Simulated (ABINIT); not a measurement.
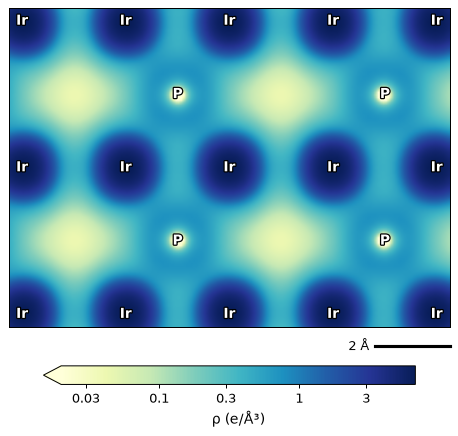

Figure. PIr$_{2}$. Valence charge density (pseudo) on the (110) plane of the conventional cell.

Space group Fm-3m; computed pressure about 8 GPa in this cell.

Level of theory: ABINIT, ABINIT Kohn-Sham DFT of a periodic cell, PBE, JTH PAW PBE v2.0.

The density is the valence pseudo-density of a PAW calculation; it isn't the true density close to the nuclei.

Question: Interpret the plot.

Answer: Atoms in the plane: Ir and P.
P–Ir (2.40 Å): the density is about 0.66 e/Å³ at the midpoint.
Between the atoms the lowest density in this plane is 0.04 e/Å³.

Time and hardware: the PBE single point behind this (3 atoms in its input) took 37 s of wall time on one thread of AMD EPYC 9R14 (Zen 4). Launch command: `abinit run.abi > log 2>&1`. The host was shared, so the time is rough.
